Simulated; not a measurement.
# Polarisability and absorbance of two-dimensional ZnH2S2 (model structure), part 2 of 2

Aim: how much light one layer of ZnH2S2 (model structure) absorbs, and at which energies. The structure is a model built here, which may or may not match a known phase.

DFT, PBE, plane-wave PAW, default files, scalar-relativistic, independent-particle optical response without local fields.

So far: Starting point; Relaxation.

## 3. Ground state and bands

The self-consistent density comes first; it also tells whether there is a gap, which decides the occupations and the need for a Drude term.

This step: DFT, PBE, plane-wave PAW, default files, scalar-relativistic, ground state.

The cell differs from the one that the last finished run ended in (c 33.698 → 20.100 Å).

File input.yaml:

```yaml
crystal:
  lattice:
    - [3.8997978137, -2.8e-09, 0.0]
    - [-1.9498989044, 3.3773239777, 0.0]
    - [0.0, 0.0, 20.1]
  atoms:
    - { symbol: Zn, position: [0.3333333333, 0.6666666667, 0.5] }
    - { symbol: S, position: [0.0, 0.0, 0.5595810355] }
    - { symbol: S, position: [0.6666666667, 0.3333333333, 0.4404189645] }
    - { symbol: H, position: [0.0, 0.0, 0.6269864253] }
    - { symbol: H, position: [0.6666666667, 0.3333333333, 0.3730135747] }
kpoints:
  mp_grid: { grid: [8, 8, 1] }
  band_path:
    path:
      - [0.0, 0.0, 0.0]
      - [0.5, 0.0, 0.0]
      - [0.33333333, 0.33333333, 0.0]
      - [0.0, 0.0, 0.0]
    npoints: 20
scf:
  occupations: { method: fermi_dirac, width: 0.05 }
  n_extra_bands: 9
hamiltonian:
  xc: pbe
  pseudopotentials: { kind: paw }
output:
  forces: true
  stress: true
  populations: true
  write_bands: true
  write_density: true
  write_potential: true
  elf: true
  volumetric_format: npy
```

The run is started by

```
$ dft run input.yaml --threads 4 --pin off --max-ram 8192MiB --backend cpu --events-out ev --progress --plain --runs-dir out
```

Numbers of over 12 decimals in the logs are rounded to 6 here.

What it wrote:

```text
[...]
Crystal: 5 atoms, lattice volume = 264.735 Å³
Basis set: ecut = 420 eV, 5227 PW (Γ), exchange–correlation on 54×54×270 points (8 copies of the dense FFT grid, shifted against one another)
Bands: 22, of which v1, the nominal top of the filled ones, is band 13 counted from 1 (12 counted from 0)
Symmetry: 12 space group operations
[...]
k-points: 10 of 64
[...]
SCF iter   1: F=—  HF=-5156.143700 eV  |F-HF|=—  |Δ(HF+E_count)|=         —  Δρ=1.27e-3  dr2=1.54e-2  ethr=1.77e-3  ⟨swp⟩=7.0  Hψ=1347  notcnv=0  defer=3
[...]
SCF iter   7: F=-5156.142523 eV  HF=-5156.142523 eV  |F-HF|=4.40e-8  |Δ(HF+E_count)|=   1.97e-7  Δρ=5.03e-6  dr2=6.07e-8  ethr=3.85e-10  ⟨swp⟩=19.0  Hψ=1930  notcnv=0
the search or the solves at the SCF's close seem to have found levels that the self-consistency loop had missed (the run counts 1). By its estimate they hold under 1e-12 electrons; where the run keeps them, the occupations were computed again with them
SCF 1 converged in 7 iterations: F = -5156.142523 eV  dr2 = 6.07e-8
[...]
NSCF: frozen V_eff on 61 k-points
WARN: The output density's exchange-correlation potential varies sharply where the density is thin. Do not read a vacuum level from v_tot or v_xc, or from such a field of the output density. On a cell that repeats whose density bears no net charge and no dipole along the vacuum's axis use v_es (v_loc + v_h of the components); under efield.dipole_correction with no amplitude use v_es + v_field, which holds any externa [...]
SCF converged after 7 iterations
Free energy (F): -5156.142523 eV
[...]
Internal energy: -5156.142523 eV  (E = F + TS)
E sigma→0 (E₀):  -5156.142523 eV
Fermi energy:    -0.834875 eV
[...]
--- Forces (eV/Å), atoms counted from 1 ---
  atom   1  Zn     0.00000000     0.00000000     0.00000000
  atom   2  S     -0.00000000    -0.00000000     0.00112785
  atom   3  S      0.00000000     0.00000000    -0.00112785
  atom   4  H      0.00000000     0.00000000    -0.00239658
  atom   5  H     -0.00000000     0.00000000     0.00239658
  max |Σ_I F_I| component: 9.20e-18 eV/Å
--- Stress (GPa, compression-positive) ---
       -0.008089       0.000000       0.000000
        0.000000      -0.008089       0.000000
        0.000000       0.000000      -0.005950
  P = ⅓ Tr σ = -0.0074 GPa (-0.074 kbar)
--- Band table (eV; the first three rows and the last of 10) ---
  k-point 0: bands = [... 9 lower, -2.6819, -2.6819, -2.4988, -2.4988, 0.3666, 1.5098, 1.6458, 2.0985, ... 5 higher]
  k-point 1: bands = [... 9 lower, -3.5860, -3.1142, -2.7612, -2.2680, 0.8613, 1.7506, 2.0633, 2.2608, ... 5 higher]
  k-point 2: bands = [... 9 lower, -4.7853, -3.6729, -3.5255, -2.1704, 1.5497, 1.8137, 2.1030, 3.2037, ... 5 higher]
  k-point 9: bands = [... 9 lower, -6.3927, -4.2008, -3.8038, -3.2878, 2.0930, 2.8589, 2.9780, 4.7422, ... 5 higher]
--- Löwdin populations: 5 sites ---
  site symbol       q [e]
     0     Zn     10.7178
     1      S      6.6165
     2      S      6.6165
     3      H      0.8566
     4      H      0.8566
  spilling = 0.012919 (of n_electrons = 26.000000)
```

It took 2.4 s on 4 threads of AMD EPYC 7R43, shared host; peak memory 0.62 GiB; 8.5 s of CPU time.

The column dr2 measures how far the density is from self-consistency, as an energy; F and HF (Harris–Foulkes) agree once it is small.

This step gave:

| Item | Value |
| --- | --- |
| free energy | -5156.1425 eV |
| Fermi energy | -0.8349 eV |
| gap by band count | 2.537 eV |
| electrons | 26 |
| symmetry operations | 12 |
| gap on the k-mesh | 2.537 eV |
| gap on the path | 2.533 eV |
| least direct gap on the path | 2.862 eV |

There is a gap, 2.53 eV on the path, so no carriers' term is needed.

The electronic bands at the labelled points (eV, zero at the Fermi level; v1 is the highest filled band, c1 the lowest empty one):

```tsv
point	v4	v3	v2	v1	c1	c2	c3	c4
Γ	-1.85	-1.85	-1.66	-1.66	1.20	2.35	2.48	2.93
M	-4.19	-3.75	-3.43	-1.35	1.87	3.22	3.66	5.11
K	-5.92	-3.21	-2.82	-2.82	3.06	3.79	3.79	5.77
Γ	-1.85	-1.85	-1.66	-1.66	1.20	2.35	2.48	2.93
```

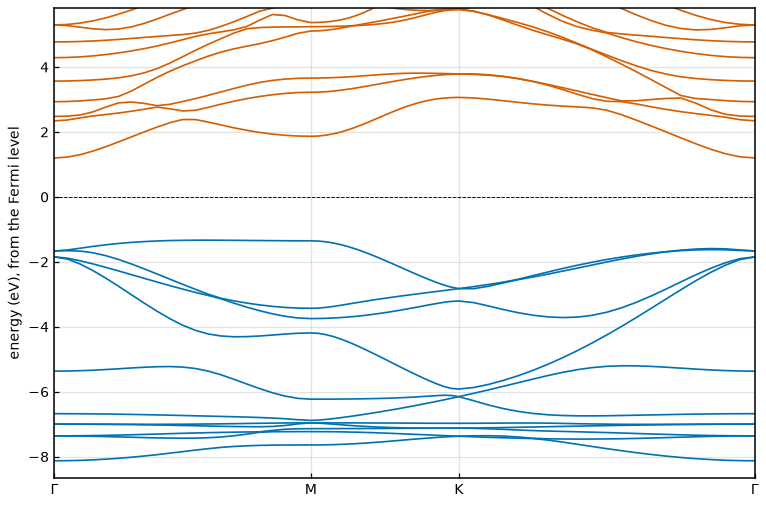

Electronic bands along the path; lines of filled and empty bands in two colours.

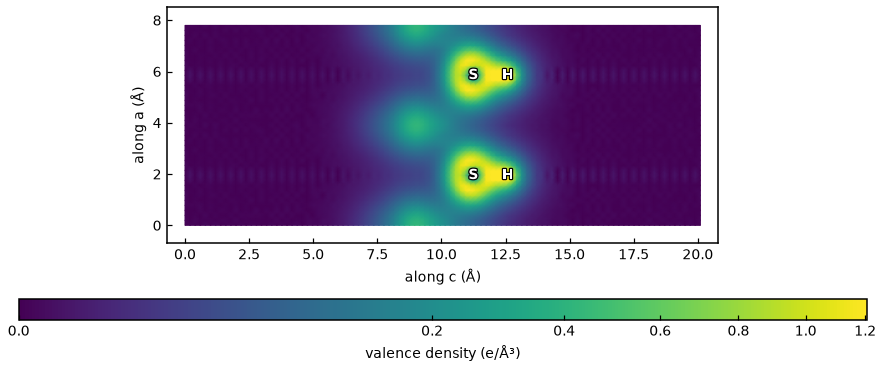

Valence density in the ca plane at fractional y = 0.000, with atoms of S and H within 0.2 Å of it. It is the smooth field of the valence electrons, not physical close to the nuclei. The map starts off the cell's origin, so that atoms lie inside it. The colour scale is stretched toward low values.

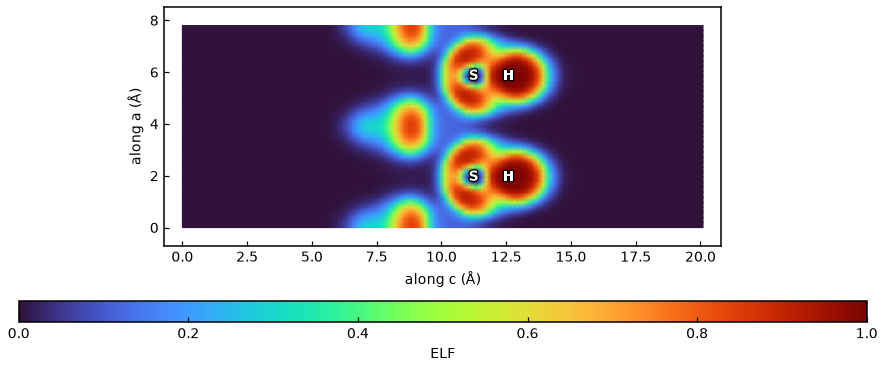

ELF in the ca plane at fractional y = 0.000, with atoms of S and H within 0.2 Å of it. It is the smooth field of the valence electrons, not physical close to the nuclei. The map starts off the cell's origin, so that atoms lie inside it.

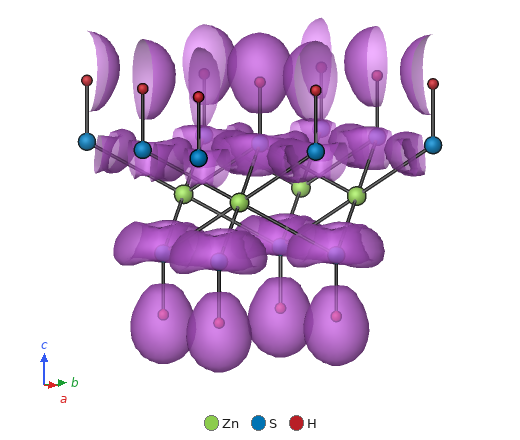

Surface of ELF = 0.85. 2×2×1 cells are drawn.

## 4. Spectrum

With the density converged, the vertical transitions are summed over the zone.

This step: DFT, PBE, plane-wave PAW, default files, scalar-relativistic, independent-particle optical response without local fields.

input.yaml, the sections that differ from step 3:

```yaml
kpoints:
  mp_grid: { grid: [8, 8, 1] }
scf:
  occupations: { method: fixed }
output:
  optics:
    e_range: [0, 20]
    de: 0.05
    sigma: 0.05
    nscf_kmesh: { grid: [12, 12, 1] }
    bands: { spectra_wanted_up_to: 20 }
# crystal, hamiltonian: as in step 3
```

What it wrote:

```text
[...]
Crystal: 5 atoms, lattice volume = 264.735 Å³
Basis set: ecut = 420 eV, 5227 PW (Γ)
Bands: 18, of which v1, the nominal top of the filled ones, is band 13 counted from 1 (12 counted from 0)
Symmetry: 12 space group operations
[...]
k-points: 10 of 64
[...]
SCF iter   1: F=—  HF=-5156.144167 eV  |F-HF|=—  |Δ(HF+E_count)|=         —  Δρ=1.27e-3  dr2=1.52e-2  ethr=1.77e-3  ⟨swp⟩=4.7  Hψ=892  notcnv=0  defer=26
[...]
SCF iter  10: F=-5156.142775 eV  HF=-5156.142775 eV  |F-HF|=5.46e-12  |Δ(HF+E_count)|=  1.69e-10  Δρ=1.61e-8  dr2=5.91e-13  ethr=1.00e-12  ⟨swp⟩=9.9  Hψ=939  notcnv=0
SCF 1 converged in 10 iterations: F = -5156.142775 eV  dr2 = 5.91e-13
[...]
output.optics: what the bands over the 96 summed would add to eps1, eps2 and the energy-loss function is held between a lower and an upper bound (6 Lanczos steps). eps1, eps2 and their loss function (loss_summed_bands) are given on every row as the summed bands alone make them. Along an axis, on a row where the two bounds hold the loss function to about 1 % of the greater of itself and 0.5 % of |1/eps|, its cell (loss_completed) is given, with the completed eps1 and eps2 that it is formed of (a cell that is left empty reads nan in the table and null in the record). The two bounds hold it so along every axis on all 401 rows up to 20.000 eV. [rest of the remark cut]
SCF converged after 10 iterations
Free energy (F): -5156.142775 eV
[...]
Internal energy: -5156.142775 eV  (E = F + TS)
E sigma→0 (E₀):  -5156.142775 eV
Fermi energy:    -2.170472 eV
[...]
--- Band table (eV; the first three rows and the last of 10) ---
  k-point 0: bands = [... 9 lower, -2.6820, -2.6820, -2.4989, -2.4989, 0.3669, 1.5098, 1.6467, 2.0808, ... 1 higher]
  k-point 1: bands = [... 9 lower, -3.5861, -3.1142, -2.7613, -2.2681, 0.8618, 1.7517, 2.0620, 2.2522, ... 1 higher]
  k-point 2: bands = [... 9 lower, -4.7853, -3.6730, -3.5256, -2.1705, 1.5499, 1.8140, 2.1040, 3.1616, ... 1 higher]
  k-point 9: bands = [... 9 lower, -6.3928, -4.2008, -3.8038, -3.2879, 2.0930, 2.8592, 2.9783, 4.7425, ... 1 higher]
```

Run time: 18 s. Hardware: 4 threads; peak memory 1.4 GiB.

Read-outs, printed or worked out from the files:

- static polarisability along x: 2.038 Å
- onset (0.5 % absorbance, or the direct gap if higher): 2.866 eV
- strongest absorbance peak: 5.300 eV
- peak absorbance: 26.55 %
- least direct gap on the mesh: 2.866 eV
- bands summed: 96
- spectra valid up to: 26.34 eV
- program's estimate of the k-sum error in Im epsilon: 0.05 %
- electrons in the f-sum: 14.99

The absorbance of the free sheet, E ∥ x or y has structure finer than the step of the table below, so its rows give means over 1 eV, whole bins alone (the curve runs from 0 to 20 eV). Peaks (eV: height): 5.3: 26.6, 6.6: 16.3, 10.8: 9.33, 13.5: 9.86.

Table of absorbance of the free sheet, E ∥ x or y by photon energy; means over each step:

```tsv
photon energy (eV)	absorbance of the free sheet, E ∥ x or y (%)
2	0
3	1.28
4	3.67
5	10.8
6	8.19
7	11.8
8	9.81
9	8.67
10	8.68
11	6.26
12	6.19
13	7.21
14	4.65
15	3.24
16	2.93
17	3.34
18	2.40
19	2.22
```

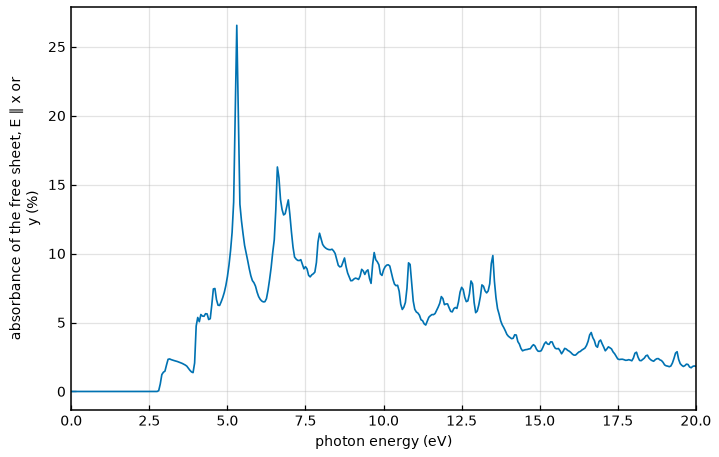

Absorbance of the free sheet, E ∥ x or y against photon energy.

The Im polarisability per area, E ∥ x or y has structure finer than the step of the table below, so its rows give means over 2 eV, whole bins alone (the curve runs from 0 to 20 eV). Peaks (eV: height): 5.3: 11.1, 6.6: 4.68.

Table of Im polarisability per area, E ∥ x or y by photon energy; means over each step:

```tsv
photon energy (eV)	Im polarisability per area, E ∥ x or y (Å)
2	0.0539
4	1.63
6	3.46
8	2.11
10	1.43
12	0.858
14	0.605
16	0.328
18	0.226
```

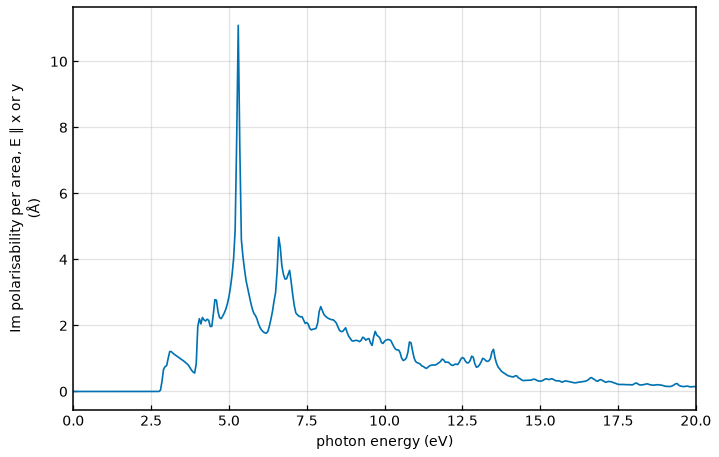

Im polarisability per area, E ∥ x or y, plotted against photon energy.

Table of Re polarisability per area, E ∥ x or y by photon energy:

```tsv
photon energy (eV)	Re polarisability per area, E ∥ x or y (Å)
0	2.04
2	2.38
4	4.50
6	0.275
8	-0.373
10	-0.680
12	-0.597
14	-0.890
16	-0.533
18	-0.407
20	-0.376
```

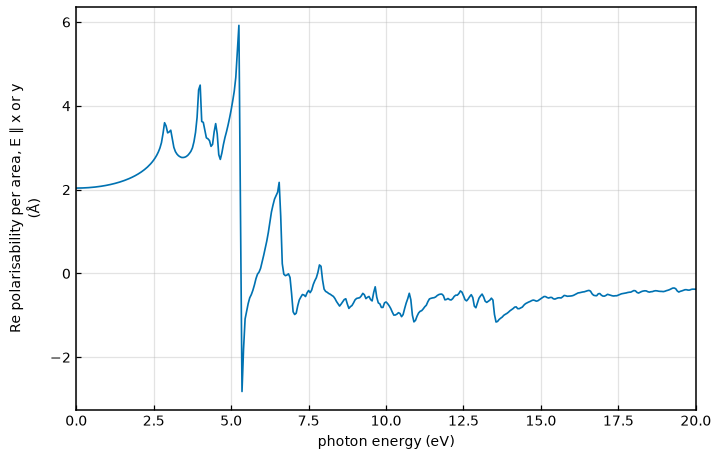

Re polarisability per area, E ∥ x or y against photon energy.

## 5. Static response with local fields

Perturbation theory gives the static response with local fields and the functional's kernel, and it needs no empty bands.

This step: DFT, PBE, plane-wave PAW, default files, scalar-relativistic, static field response by perturbation theory with local fields.

input.yaml, the sections that differ from step 4:

```yaml
crystal:
  lattice:
    - [3.8997978137, -2.8e-09, 0.0]
    - [-1.9498989044, 3.3773239777, 0.0]
    - [0.0, 0.0, 20.1]
  atoms:
    - { symbol: Zn, position: [0.3333333333, 0.6666666667, 0.5] }
    - { symbol: S, position: [0.0, 0.0, 0.5595810355] }
    - { symbol: S, position: [0.6666666667, 0.3333333333, 0.4404189645] }
    - { symbol: H, position: [0.0, 0.0, 0.6269864253] }
    - { symbol: H, position: [0.6666666667, 0.3333333333, 0.3730135747] }
  periodic: [true, true, false]
dielectric: {}
# kpoints, scf, hamiltonian: as in step 4
# output: removed
```

What it wrote:

```text
[...]
Warning: crystal.symmetry: narrowed to the stabiliser of the run's FFT grids — unitary ops 12 → 6. A dielectric: run reduces its k-points by its symmetry operations and, unless it solves one direction alone, fills in the field directions that it does not solve by them, which is exact only for operations that map its FFT grids onto themselves: under any other, a row that it fills in would bear another direction's share of the grids' error, or an atom's Born charges a like atom's. Excluded: 6 operations. The run can therefore solve more perturbations, solve them on more k-points, or both, and cost more. [rest of the remark cut]
[...]
Crystal: 5 atoms, lattice volume = 447.938 Å³
Basis set: ecut = 420 eV, 8897 PW (Γ), exchange–correlation on 54×54×480 points (8 copies of the dense FFT grid, shifted against one another)
Bands: 18, of which v1, the nominal top of the filled ones, is band 13 counted from 1 (12 counted from 0)
Symmetry: 12 space group operations
k-points: 21 of 64 (irreducible under 2 space group operations, time reversal used)
[...]
SCF iter   1: F=—  HF=-5156.143755 eV  |F-HF|=—  |Δ(HF+E_count)|=         —  Δρ=9.76e-4  dr2=1.49e-2  ethr=1.77e-3  ⟨swp⟩=5.5  Hψ=2051  notcnv=0  defer=55
[...]
SCF iter  10: F=-5156.142542 eV  HF=-5156.142542 eV  |F-HF|=0.00e0  |Δ(HF+E_count)|=   1.42e-9  Δρ=1.56e-8  dr2=1.08e-12  ethr=1.00e-12  ⟨swp⟩=2.0  Hψ=1216  notcnv=0
SCF 1 converged in 10 iterations: F = -5156.142542 eV  dr2 = 1.08e-12
[...]
DFPT response loops at Γ: preconditioner auto → none (the input reference at scf.mixing.eps_inf says where Resta's filter doesn't serve); β = 0.50; Broyden in place of MSR1
── the response to a field inside a basis, on 8×8×1 k-points: an SCF that follows is theirs, and a resumed run solves both again ──
Bands: 14, of which v1, the nominal top of the filled ones, is band 13 counted from 1 (12 counted from 0)
k-points: 20 of 64 (irreducible under 2 space group operations, time reversal used)
[...]
Eigensolver: Dense (20 Hₖ)
SCF iter   1: F=—  HF=-5156.140177 eV  |F-HF|=—  |Δ(HF+E_count)|=         —  Δρ=7.41e-5  dr2=6.89e-6  ethr=1.00e-1
[...]
SCF iter   4: F=-5156.140182 eV  HF=-5156.140182 eV  |F-HF|=1.17e-8  |Δ(HF+E_count)|=   1.72e-6  Δρ=1.94e-6  dr2=8.52e-9  ethr=9.36e-9
SCF 1 converged in 4 iterations: F = -5156.140182 eV  dr2 = 8.52e-9
[...]
SCF converged after 10 iterations
an eigenvalue changed by more than its tolerance at an iteration that met the thresholds in force, so the SCF went on 1 time: the last check found none over its tolerance
Free energy (F): -5156.142542 eV
[...]
Internal energy: -5156.142542 eV  (E = F + TS)
E sigma→0 (E₀):  -5156.142542 eV
Fermi energy:    -4.525013 eV
[...]
--- Band table (eV; the first three rows and the last of 21) ---
  k-point 0: bands = [... 9 lower, -5.0365, -5.0365, -4.8535, -4.8535, -1.9875 (-1.9875°), -0.8451 (-0.8451°), -0.7178 (-0.7179°), -0.2204, ... 1 higher]
  k-point 1: bands = [... 9 lower, -5.9406, -5.4688, -5.1158, -4.6226, -1.4924 (-1.4924°), -0.6101 (-0.6102°), -0.2894 (-0.2895°), -0.0772, ... 1 higher]
  k-point 2: bands = [... 9 lower, -7.1399, -6.0275, -5.8801, -4.5250, -0.8045 (-0.8045°), -0.5396 (-0.5396°), -0.2535 (-0.2535°), 0.8950, ... 1 higher]
  k-point 20: bands = [... 9 lower, -8.5316, -6.8314, -5.6558, -5.6134, -0.3215, 0.3688, 0.3708, 1.9573, ... 1 higher]
  ° read free of the cell's end (the report's vacuum.weakly_bound_levels)
--- Dielectric response (ions clamped): 3 representative field directions + reference, inside a basis on a mesh of 64 k-points (Σ response iterations 15) ---
  ε∞ (high-frequency dielectric tensor):
        1.708283     0.000000    -0.000000
        0.000000     1.708283    -0.000000
       -0.000000    -0.000000     1.138816
  α∞ (the layer's polarisability for a field applied outside it; Å, Gaussian; ε∞ is over the cell's 34.010 Å):
        1.916902     0.000000    -0.000000
        0.000000     1.916902    -0.000000
       -0.000000    -0.000000     0.375691
  Born effective charges Z* (e; rows j = field, columns β = displacement):
    site 0:
         2.77348    0.00000   -0.00000
         0.00000    2.77348   -0.00000
        -0.00000    0.00000    0.36149
    site 1:
        -1.26510   -0.00000    0.00000
        -0.00000   -1.26510   -0.00000
         0.00000    0.00000   -0.16093
    site 2:
        -1.26510   -0.00000    0.00000
        -0.00000   -1.26510    0.00000
         0.00000    0.00000   -0.16093
    site 3:
        -0.12164   -0.00000    0.00000
         0.00000   -0.12164    0.00000
         0.00000   -0.00000   -0.01982
    site 4:
        -0.12164   -0.00000    0.00000
         0.00000   -0.12164    0.00000
         0.00000   -0.00000   -0.01982
  Z* charge neutrality: 3.456e-3 e pre-enforcement
  solved inside a basis spanned on kpoints, on 8×8×1 k-points, its susceptibility summed on 12×12×1: ε∞ is read to err by 3.4e-3, Z* by 1.5e-2 e (field_mesh: kpoints solves on kpoints); Z* is corrected for what the basis lacks
```

Wall time 30 s (4 threads); peak memory 1.4 GiB; 1.9 min of CPU time.

This step gave:

- static polarisability along x: 1.917 Å

Polarisability per area with local fields (Å):

```
1.92 0.00 0.00
0.00 1.92 0.00
0.00 0.00 0.38
```

Diagonal elements. Born, by row:

```tsv
atom	Z*xx (e)	Z*yy (e)	Z*zz (e)
Zn1	2.773	2.773	0.361
S2	-1.265	-1.265	-0.161
S3	-1.265	-1.265	-0.161
H4	-0.122	-0.122	-0.02
H5	-0.122	-0.122	-0.02
```

The principal values of the polarisability per area with local fields are 0.38, 1.92 and 1.92 Å.

## 6. What came out

| Item | Value |
| --- | --- |
| gap on the path | 2.53 eV |
| least direct gap on the path | 2.86 eV |
| static polarisability along x | 2.04 Å |
| onset (0.5 % absorbance, or the direct gap if higher) | 2.87 eV |
| strongest absorbance peak | 5.30 eV |
| peak absorbance | 26.6 % |
| static polarisability along x (static response with local fields) | 1.92 Å |

In words: At this level (PBE, independent particles) the ZnH2S2 sheet has a static in-plane polarisability of 2.04 Å (1.92 Å with local fields) and absorbs 0.0 % of green light at normal incidence. The gap is indirect (2.53 eV), so absorption without phonons can begin only at the direct gap of 2.86 eV. In the base run the highest peak of the absorbance is 26.6 % of normally incident light, at 5.30 eV (E ∥ x, up to 20 eV). With local fields and the functional's kernel the static response is 1.92 against 2.04 for independent particles (-6 %). In the base spectrum excitons and phonon-assisted transitions are missing, and so are local fields; PBE gaps are as a rule too small, which pulls the onset down and the polarisability up. In the base run ε includes the program's bounded estimate of what the bands above those summed add. In the base run the cell is 20.1 Å high, and the in-plane polarisability is (ε − 1) times that height over 4π; a run in another cell uses its own height.

[Logs are printed without paths, hosts, clocks, repeated set-up lines and the standing remarks that a program may print on its own settings, such as how far it seeks lower states.]

[Hosts, paths, dates, database ids (printed as entryN), source tags and the programs' standing remarks are cut or masked in the printed files.]
